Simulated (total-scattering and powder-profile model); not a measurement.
# G(r) of CsO₂ with X-rays and with neutrons

CsO₂ (space group Cmmm, No. 65); a = 4.794 Å, b = 6.539 Å and c = 4.008 Å (computed by DFT). Both functions were computed from this structure, cut at Q = 30 Å⁻¹.

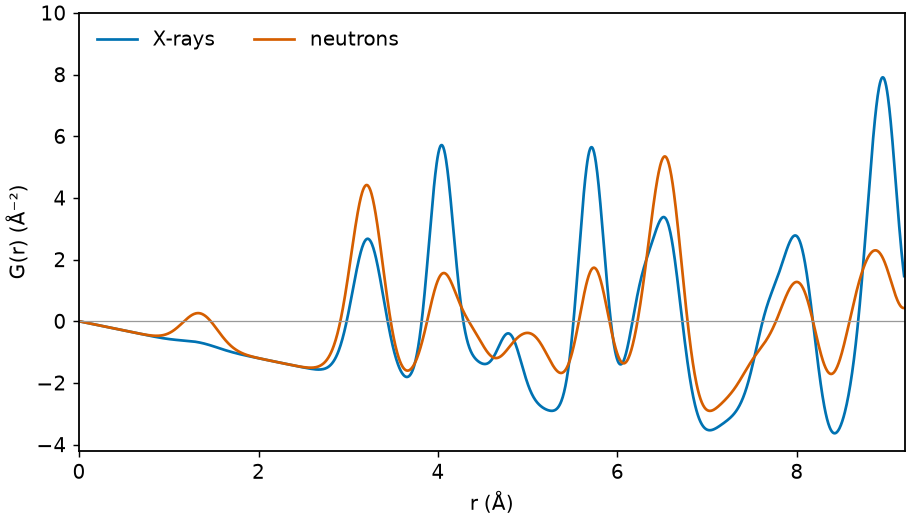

Every pair of atoms contributes at the same distance to both curves, but not with the same weight, since it counts by the product of what both atoms scatter. Cs–Cs pairs, nearest at 4.01 Å, have a weight of 5.40 with X-rays and 0.91 with neutrons (1 would be a pair of average scatterers). X-rays weigh atoms by their electrons (Cs 55 and O 8), neutrons by nuclear scattering lengths (Cs 5.4 fm and O 5.8 fm). The structure is taken as given: this run doesn't tell whether it is the form that the compound takes at room conditions.
